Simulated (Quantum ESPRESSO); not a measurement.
# MnCoO3: spin-resolved density of states, part 2 of 2

Where do the states of the two spins of MnCoO3 lie?

Quantum ESPRESSO 7.5; LDA; plane waves with GBRV 1.5 LDA potentials, no spin-orbit coupling.

So far, absolute magnetization (μB): step 2 (ground-state run) 10.3.

## 3. Post-processing

Level of this step: LDA; plane waves with GBRV 1.5 LDA potentials, no spin-orbit coupling, projections on orthogonalised atomic orbitals (Quantum ESPRESSO).

Contents of projwfc.in:

```
&PROJWFC
  prefix = 'pwscf'
  outdir = './tmp'
  filpdos = 'pdos'
  ngauss = 0
  degauss = 0.01
  DeltaE = 0.05
  Emin = 2.49
  Emax = 16.49
/
```

On the command line:

```console
$ OMP_NUM_THREADS=1 mpirun -n 4 projwfc.x -nk 4 -in projwfc.in > projwfc.out
```

What it wrote:

```text
[banner, memory and clock lines left out]
Program PROJWFC v.7.5 starts

     [... lines left out ...]
     IMPORTANT: XC functional enforced from input :
     Exchange-correlation= PZ
                           (   1   1   0   0   0   0   0)
     Any further DFT definition will be discarded
     Please, verify this is what you really want

     G-vector sticks info

     Check: negative core charge=   -0.000043

     Gaussian broadening (read from input): ngauss,degauss=   0    0.010000

     Calling projwave ....

  Problem Sizes
  natomwfc =           76
  nbnd     =           68
  nkstot   =           80
  npwx     =         2808
  nkb      =          150

     Atomic states used for projection
     (read from pseudopotential files):

     state #   1: atom   1 (Mn1), wfc  1 (l=0 m= 1)
     state #   2: atom   1 (Mn1), wfc  2 (l=1 m= 1)
     state #   3: atom   1 (Mn1), wfc  2 (l=1 m= 2)
     state #   4: atom   1 (Mn1), wfc  2 (l=1 m= 3)
     state #   5: atom   1 (Mn1), wfc  3 (l=0 m= 1)
     state #   6: atom   1 (Mn1), wfc  4 (l=2 m= 1)
     state #   7: atom   1 (Mn1), wfc  4 (l=2 m= 2)
     state #   8: atom   1 (Mn1), wfc  4 (l=2 m= 3)
     state #   9: atom   1 (Mn1), wfc  4 (l=2 m= 4)
     state #  10: atom   1 (Mn1), wfc  4 (l=2 m= 5)
     state #  11: atom   1 (Mn1), wfc  5 (l=1 m= 1)
     state #  12: atom   1 (Mn1), wfc  5 (l=1 m= 2)
     state #  13: atom   1 (Mn1), wfc  5 (l=1 m= 3)
     state #  14: atom   2 (Mn2), wfc  1 (l=0 m= 1)
     state #  15: atom   2 (Mn2), wfc  2 (l=1 m= 1)
     state #  16: atom   2 (Mn2), wfc  2 (l=1 m= 2)
     state #  17: atom   2 (Mn2), wfc  2 (l=1 m= 3)
     state #  18: atom   2 (Mn2), wfc  3 (l=0 m= 1)
     state #  19: atom   2 (Mn2), wfc  4 (l=2 m= 1)
     state #  20: atom   2 (Mn2), wfc  4 (l=2 m= 2)
     state #  21: atom   2 (Mn2), wfc  4 (l=2 m= 3)
     state #  22: atom   2 (Mn2), wfc  4 (l=2 m= 4)
     state #  23: atom   2 (Mn2), wfc  4 (l=2 m= 5)
     state #  24: atom   2 (Mn2), wfc  5 (l=1 m= 1)
     state #  25: atom   2 (Mn2), wfc  5 (l=1 m= 2)
     state #  26: atom   2 (Mn2), wfc  5 (l=1 m= 3)
     state #  27: atom   3 (Co1), wfc  1 (l=0 m= 1)
     state #  28: atom   3 (Co1), wfc  2 (l=1 m= 1)
     state #  29: atom   3 (Co1), wfc  2 (l=1 m= 2)
     state #  30: atom   3 (Co1), wfc  2 (l=1 m= 3)
     state #  31: atom   3 (Co1), wfc  3 (l=2 m= 1)
     state #  32: atom   3 (Co1), wfc  3 (l=2 m= 2)
     state #  33: atom   3 (Co1), wfc  3 (l=2 m= 3)
     state #  34: atom   3 (Co1), wfc  3 (l=2 m= 4)
     state #  35: atom   3 (Co1), wfc  3 (l=2 m= 5)
     state #  36: atom   3 (Co1), wfc  4 (l=0 m= 1)
     state #  37: atom   3 (Co1), wfc  5 (l=1 m= 1)
     state #  38: atom   3 (Co1), wfc  5 (l=1 m= 2)
     state #  39: atom   3 (Co1), wfc  5 (l=1 m= 3)
     state #  40: atom   4 (Co2), wfc  1 (l=0 m= 1)
     state #  41: atom   4 (Co2), wfc  2 (l=1 m= 1)
     state #  42: atom   4 (Co2), wfc  2 (l=1 m= 2)
     state #  43: atom   4 (Co2), wfc  2 (l=1 m= 3)
     state #  44: atom   4 (Co2), wfc  3 (l=2 m= 1)
     state #  45: atom   4 (Co2), wfc  3 (l=2 m= 2)
     state #  46: atom   4 (Co2), wfc  3 (l=2 m= 3)
     state #  47: atom   4 (Co2), wfc  3 (l=2 m= 4)
     state #  48: atom   4 (Co2), wfc  3 (l=2 m= 5)
     state #  49: atom   4 (Co2), wfc  4 (l=0 m= 1)
     state #  50: atom   4 (Co2), wfc  5 (l=1 m= 1)
     state #  51: atom   4 (Co2), wfc  5 (l=1 m= 2)
     state #  52: atom   4 (Co2), wfc  5 (l=1 m= 3)
     state #  53: atom   5 (O  ), wfc  1 (l=0 m= 1)
     state #  54: atom   5 (O  ), wfc  2 (l=1 m= 1)
     state #  55: atom   5 (O  ), wfc  2 (l=1 m= 2)
     state #  56: atom   5 (O  ), wfc  2 (l=1 m= 3)
     state #  57: atom   6 (O  ), wfc  1 (l=0 m= 1)
     state #  58: atom   6 (O  ), wfc  2 (l=1 m= 1)
     state #  59: atom   6 (O  ), wfc  2 (l=1 m= 2)
     state #  60: atom   6 (O  ), wfc  2 (l=1 m= 3)
     state #  61: atom   7 (O  ), wfc  1 (l=0 m= 1)
     state #  62: atom   7 (O  ), wfc  2 (l=1 m= 1)
     state #  63: atom   7 (O  ), wfc  2 (l=1 m= 2)
     state #  64: atom   7 (O  ), wfc  2 (l=1 m= 3)
     state #  65: atom   8 (O  ), wfc  1 (l=0 m= 1)
     state #  66: atom   8 (O  ), wfc  2 (l=1 m= 1)
     state #  67: atom   8 (O  ), wfc  2 (l=1 m= 2)
     state #  68: atom   8 (O  ), wfc  2 (l=1 m= 3)
     state #  69: atom   9 (O  ), wfc  1 (l=0 m= 1)
     state #  70: atom   9 (O  ), wfc  2 (l=1 m= 1)
     state #  71: atom   9 (O  ), wfc  2 (l=1 m= 2)
     state #  72: atom   9 (O  ), wfc  2 (l=1 m= 3)
     state #  73: atom  10 (O  ), wfc  1 (l=0 m= 1)
     state #  74: atom  10 (O  ), wfc  2 (l=1 m= 1)
     state #  75: atom  10 (O  ), wfc  2 (l=1 m= 2)
     state #  76: atom  10 (O  ), wfc  2 (l=1 m= 3)

 [... projections of the bands left out ...]

Lowdin Charges:

     Atom #   1: total charge =  14.5934, s =  2.3442, p =  7.0217, d =  5.2274,
                 spin up      =   8.6017, s =  1.1760,
                 spin up      =   8.6017, p =  3.5190, pz=  1.1735, px=  1.1727, py=  1.1727,
                 spin up      =   8.6017, d =  3.9067, dz2=  0.9613, dxz=  0.6651, dyz=  0.6651, dx2-y2=  0.8077, dxy=  0.8077,
                 spin down    =   5.9917, s =  1.1683,
                 spin down    =   5.9917, p =  3.5027, pz=  1.1667, px=  1.1680, py=  1.1680,
                 spin down    =   5.9917, d =  1.3207, dz2=  0.1965, dxz=  0.2985, dyz=  0.2985, dx2-y2=  0.2636, dxy=  0.2636,
                 polarization =   2.6100, s =  0.0077, p =  0.0163, d =  2.5861,
     Atom #   2: total charge =  14.5934, s =  2.3442, p =  7.0217, d =  5.2274,
                 spin up      =   5.9917, s =  1.1683,
                 spin up      =   5.9917, p =  3.5027, pz=  1.1667, px=  1.1680, py=  1.1680,
                 spin up      =   5.9917, d =  1.3207, dz2=  0.1965, dxz=  0.2985, dyz=  0.2985, dx2-y2=  0.2636, dxy=  0.2636,
                 spin down    =   8.6017, s =  1.1760,
                 spin down    =   8.6017, p =  3.5190, pz=  1.1735, px=  1.1727, py=  1.1727,
                 spin down    =   8.6017, d =  3.9067, dz2=  0.9613, dxz=  0.6651, dyz=  0.6651, dx2-y2=  0.8077, dxy=  0.8077,
                 polarization =  -2.6100, s = -0.0077, p = -0.0163, d = -2.5860,
     Atom #   3: total charge =  16.6248, s =  2.3565, p =  6.9530, d =  7.3153,
                 spin up      =   7.1569, s =  1.1737,
                 spin up      =   7.1569, p =  3.4656, pz=  1.1538, px=  1.1559, py=  1.1559,
                 spin up      =   7.1569, d =  2.5176, dz2=  0.5404, dxz=  0.4382, dyz=  0.4382, dx2-y2=  0.5504, dxy=  0.5504,
                 spin down    =   9.4679, s =  1.1828,
                 spin down    =   9.4679, p =  3.4874, pz=  1.1589, px=  1.1643, py=  1.1643,
                 spin down    =   9.4679, d =  4.7977, dz2=  0.9796, dxz=  0.9459, dyz=  0.9459, dx2-y2=  0.9631, dxy=  0.9631,
                 polarization =  -2.3110, s = -0.0091, p = -0.0218, d = -2.2801,
     Atom #   4: total charge =  16.6248, s =  2.3565, p =  6.9530, d =  7.3153,
                 spin up      =   9.4679, s =  1.1828,
                 spin up      =   9.4679, p =  3.4874, pz=  1.1589, px=  1.1643, py=  1.1643,
                 spin up      =   9.4679, d =  4.7977, dz2=  0.9796, dxz=  0.9459, dyz=  0.9459, dx2-y2=  0.9631, dxy=  0.9631,
                 spin down    =   7.1569, s =  1.1737,
                 spin down    =   7.1569, p =  3.4656, pz=  1.1538, px=  1.1559, py=  1.1559,
                 spin down    =   7.1569, d =  2.5176, dz2=  0.5404, dxz=  0.4382, dyz=  0.4382, dx2-y2=  0.5504, dxy=  0.5504,
                 polarization =   2.3110, s =  0.0091, p =  0.0218, d =  2.2801,
     Atom #   5: total charge =   6.2385, s =  1.5896, p =  4.6490, d =  0.0000,
                 spin up      =   3.1256, s =  0.7954,
                 spin up      =   3.1256, p =  2.3302, pz=  0.7677, px=  0.7519, py=  0.8106,
                 spin up      =   3.1256, d =  0.0000, dz2=  0.0000, dxz=  0.0000, dyz=  0.0000, dx2-y2=  0.0000, dxy=  0.0000,
                 spin down    =   3.1129, s =  0.7942,
                 spin down    =   3.1129, p =  2.3187, pz=  0.7848, px=  0.7600, py=  0.7739,
                 spin down    =   3.1129, d =  0.0000, dz2=  0.0000, dxz=  0.0000, dyz=  0.0000, dx2-y2=  0.0000, dxy=  0.0000,
                 polarization =   0.0127, s =  0.0012, p =  0.0115, d =  0.0000,
     Atom #   6: total charge =   6.2385, s =  1.5896, p =  4.6490, d =  0.0000,
                 spin up      =   3.1256, s =  0.7954,
                 spin up      =   3.1256, p =  2.3302, pz=  0.7677, px=  0.7974, py=  0.7651,
                 spin up      =   3.1256, d =  0.0000, dz2=  0.0000, dxz=  0.0000, dyz=  0.0000, dx2-y2=  0.0000, dxy=  0.0000,
                 spin down    =   3.1129, s =  0.7942,
                 spin down    =   3.1129, p =  2.3187, pz=  0.7848, px=  0.7805, py=  0.7535,
                 spin down    =   3.1129, d =  0.0000, dz2=  0.0000, dxz=  0.0000, dyz=  0.0000, dx2-y2=  0.0000, dxy=  0.0000,
                 polarization =   0.0127, s =  0.0012, p =  0.0115, d =  0.0000,
     Atom #   7: total charge =   6.2385, s =  1.5896, p =  4.6490, d =  0.0000,
                 spin up      =   3.1256, s =  0.7954,
                 spin up      =   3.1256, p =  2.3302, pz=  0.7677, px=  0.7944, py=  0.7681,
                 spin up      =   3.1256, d =  0.0000, dz2=  0.0000, dxz=  0.0000, dyz=  0.0000, dx2-y2=  0.0000, dxy=  0.0000,
                 spin down    =   3.1129, s =  0.7942,
                 spin down    =   3.1129, p =  2.3187, pz=  0.7848, px=  0.7604, py=  0.7735,
                 spin down    =   3.1129, d =  0.0000, dz2=  0.0000, dxz=  0.0000, dyz=  0.0000, dx2-y2=  0.0000, dxy=  0.0000,
                 polarization =   0.0127, s =  0.0012, p =  0.0115, d =  0.0000,
     Atom #   8: total charge =   6.2385, s =  1.5896, p =  4.6490, d =  0.0000,
                 spin up      =   3.1129, s =  0.7942,
                 spin up      =   3.1129, p =  2.3187, pz=  0.7848, px=  0.7600, py=  0.7739,
                 spin up      =   3.1129, d =  0.0000, dz2=  0.0000, dxz=  0.0000, dyz=  0.0000, dx2-y2=  0.0000, dxy=  0.0000,
                 spin down    =   3.1256, s =  0.7954,
                 spin down    =   3.1256, p =  2.3302, pz=  0.7677, px=  0.7519, py=  0.8106,
                 spin down    =   3.1256, d =  0.0000, dz2=  0.0000, dxz=  0.0000, dyz=  0.0000, dx2-y2=  0.0000, dxy=  0.0000,
                 polarization =  -0.0127, s = -0.0012, p = -0.0115, d =  0.0000,
     Atom #   9: total charge =   6.2385, s =  1.5896, p =  4.6490, d =  0.0000,
                 spin up      =   3.1129, s =  0.7942,
                 spin up      =   3.1129, p =  2.3187, pz=  0.7848, px=  0.7604, py=  0.7735,
                 spin up      =   3.1129, d =  0.0000, dz2=  0.0000, dxz=  0.0000, dyz=  0.0000, dx2-y2=  0.0000, dxy=  0.0000,
                 spin down    =   3.1256, s =  0.7954,
                 spin down    =   3.1256, p =  2.3302, pz=  0.7677, px=  0.7944, py=  0.7681,
                 spin down    =   3.1256, d =  0.0000, dz2=  0.0000, dxz=  0.0000, dyz=  0.0000, dx2-y2=  0.0000, dxy=  0.0000,
                 polarization =  -0.0127, s = -0.0012, p = -0.0115, d =  0.0000,
     Atom #  10: total charge =   6.2385,
```

Elapsed: 5.9 s, on 4 MPI ranks of Intel Xeon Platinum 8259CL at 2.50GHz (Skylake/Cascade Lake), shared host; peak memory 0.37 GiB.

The density of states has structure finer than the step of the table below, so its rows give means over 1 eV, whole bins alone (the curve runs from -9.00 to 5.05 eV). Peaks (eV: height): up -2.2: 5.99, -1.7: 5.4, -0.1: 8.19, 0.8: 5.77; down -2.2: 5.99, -1.7: 5.4, -0.1: 8.19, 0.8: 5.77; Mn1 d up = Mn2 d down -6.4: 0.69, -1.6: 2.48, -0.7: 0.703, 1.9: 1.1; Mn1 d down -0.1: 0.509, 0.8: 3.38, 1.3: 0.981, 3.0: 2.4; Mn2 d up -0.1: 0.509, 0.8: 3.38, 1.3: 0.981, 3.0: 2.4.

Gaussian broadening of 0.136 eV on the SCF mesh. Table of density of states by energy, zero at the Fermi level; means over each step; 7 of 8 lines; values in states/eV/cell:

| energy (eV) | up | down | Mn1 d up = Mn2 d down | Mn1 d down | Mn2 d up | Co3 d up | Co3 d down = Co4 d up |
| --- | --- | --- | --- | --- | --- | --- | --- |
| -8 | 0.259 | 0.259 | 0.0248 | 0.0119 | 0.0119 | 0.00290 | 0.00522 |
| -7 | 3.59 | 3.59 | 0.363 | 0.157 | 0.157 | 0.0614 | 0.154 |
| -6 | 4.21 | 4.21 | 0.570 | 0.255 | 0.255 | 0.102 | 0.294 |
| -5 | 3.54 | 3.54 | 0.227 | 0.253 | 0.253 | 0.157 | 0.359 |
| -4 | 3.83 | 3.83 | 0.200 | 0.0950 | 0.0950 | 0.163 | 0.373 |
| -3 | 2.66 | 2.66 | 0.180 | 0.0589 | 0.0589 | 0.0772 | 0.366 |
| -2 | 4.79 | 4.79 | 1.26 | 0.113 | 0.113 | 0.166 | 2.29 |
| -1 | 2.78 | 2.78 | 0.829 | 0.155 | 0.155 | 0.226 | 0.756 |
| 0 | 3.67 | 3.67 | 0.229 | 0.364 | 0.364 | 2.33 | 0.225 |
| 1 | 4.03 | 4.03 | 0.404 | 1.79 | 1.79 | 0.909 | 0.0739 |
| 2 | 2.63 | 2.63 | 0.573 | 0.432 | 0.432 | 0.637 | 0.0454 |
| 3 | 1.99 | 1.99 | 0.0163 | 1.17 | 1.17 | 0.0889 | 0.00874 |
| 4 | 0.0146 | 0.0146 | 8.2e-5 | 0.00582 | 0.00580 | 8.4e-4 | 3.1e-5 |

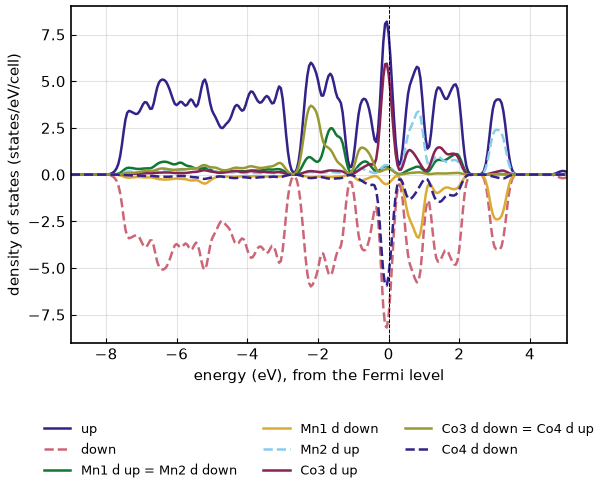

Density of states, plotted against energy. Down spins are drawn negative.

## 4. Results

```yaml
state: antiferromagnetic
largest_moment_in_a_sphere: 2.26 μB
```

**Reading.** Distinct peaks of the density of states (up) stand at -6.40, -2.20, -1.65, -0.05 and 0.80 eV; the one at -0.0527 eV is strongest. These are Kohn–Sham states without spin–orbit coupling, on the mesh of the self-consistent run. The moments are opposed on like sites, so the totals of the two spins are equal and the projections on single atoms show the splitting. No Hubbard term acts here. In such compounds local and semilocal functionals without one often delocalise the d electrons, and can shrink or lose moments and miss the size, sign and order of the couplings. The smearing term is large for its width, so states at the Fermi level are partly filled: at this level the cell is a metal or has a gap of a few widths at most.

[Logs and program files are shortened in this print: banners, set-up blocks, solver, clock and traceback lines can be left out without a mark of their own.]

[Logs are printed without paths, hosts, clocks, repeated set-up lines and the standing remarks that a program may print on its own settings, such as how far it seeks lower states.]

[Hosts, paths, dates, database ids (printed as entryN), source tags and the programs' standing remarks are cut or masked in the printed files.]

[Where a cell is said to come from a database of computed structures, the database is the Materials Project.]
